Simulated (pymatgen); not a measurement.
# NaMo₃Se₃: X-ray and neutron lines compared

NaMo₃Se₃ (space group P6₃/m, No. 176), a = 8.878 Å and c = 4.522 Å (computed by DFT). Both patterns were computed from this one structure by kinematic theory, for Mo Kα radiation (0.7107 Å) and neutrons of 1.622 Å (nuclear scattering alone). The axis d doesn’t depend on the wavelength, so lines of the same planes stand at the same place.

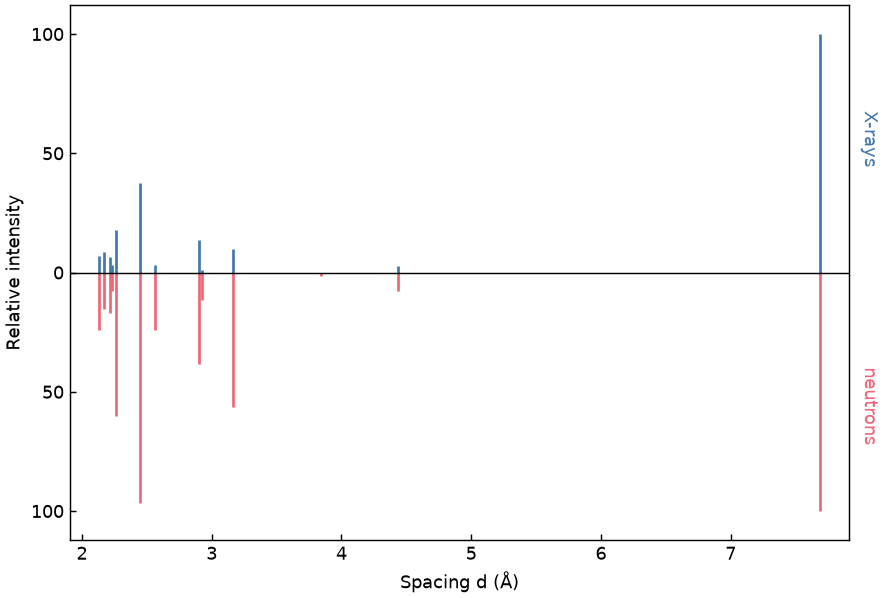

(100), at d = 7.689 Å, is the strongest line with both in the range shown. (211) goes from 38 % with X-rays to 97 % with neutrons. X-rays scatter from electrons, so Mo with 42 of them outweighs Na with 11, and the atoms' scattering falls off towards small d. Neutrons scatter from nuclei, without such a fall-off, and with scattering lengths that have nothing to do with the number of electrons: 6.7 fm for Mo, 8.0 fm for Se and 3.6 fm for Na. The X-ray pattern was computed with B factors of 1.0 to 1.6 Å², the neutron pattern with B factors of 1.1 to 1.5 Å². Both patterns are scaled to their strongest line in the range shown; lines under about 0.5 % are missing. Whether NaMo₃Se₃ takes this structure at room conditions isn't tested here.

Measured cost of the runs behind these results (pymatgen, NaMo3Se3), all on 1 thread of Arm Neoverse V1, shared host:

| run | wall time |
| --- | --- |
| X-ray powder pattern | 1.5 s |
| neutron powder pattern | 1.5 s |
